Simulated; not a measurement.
# Optical response of BeSe

BeSe, cubic, space group F4̄3m (No. 216); a = 5.070 Å. The program computed the response with PBE, from independent transitions between the bands, on a mesh of 4 × 4 × 4 k-points, with Gaussian lines of 0.25 eV full width.

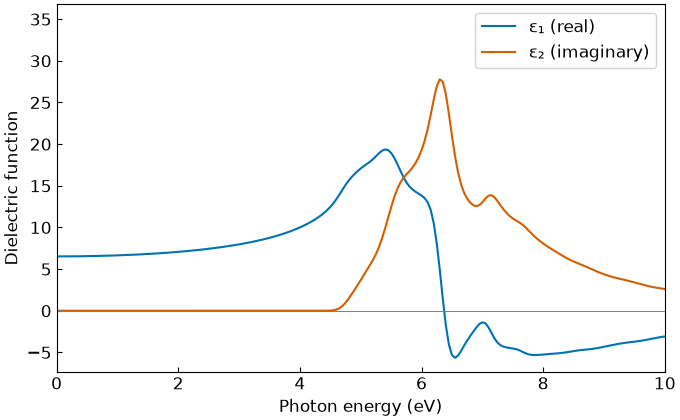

**What refractive index does the plot give for light well below the gap?** √6.52 = 2.55.

**At which photon energy is ε₂ largest?** At 6.3 eV.

Small bumps, above all near the onset, can be left over from the k-mesh. Excitons are missing, so measured absorption is stronger near its onset. Local fields are left out too. The smallest gap of all, 2.54 eV on the mesh, is indirect; the weak absorption that sets in there needs phonons and is missing here. PBE as a rule gives too small gaps, so direct absorption probably starts at a higher energy in the real crystal.

Run time: 1.4 s on 4 threads of Arm Neoverse V2, shared host (SCF and optical response, PBE, BeSe, 2 atoms, k-mesh 8×8×8, cutoff 420 eV, dense mesh 4×4×4).
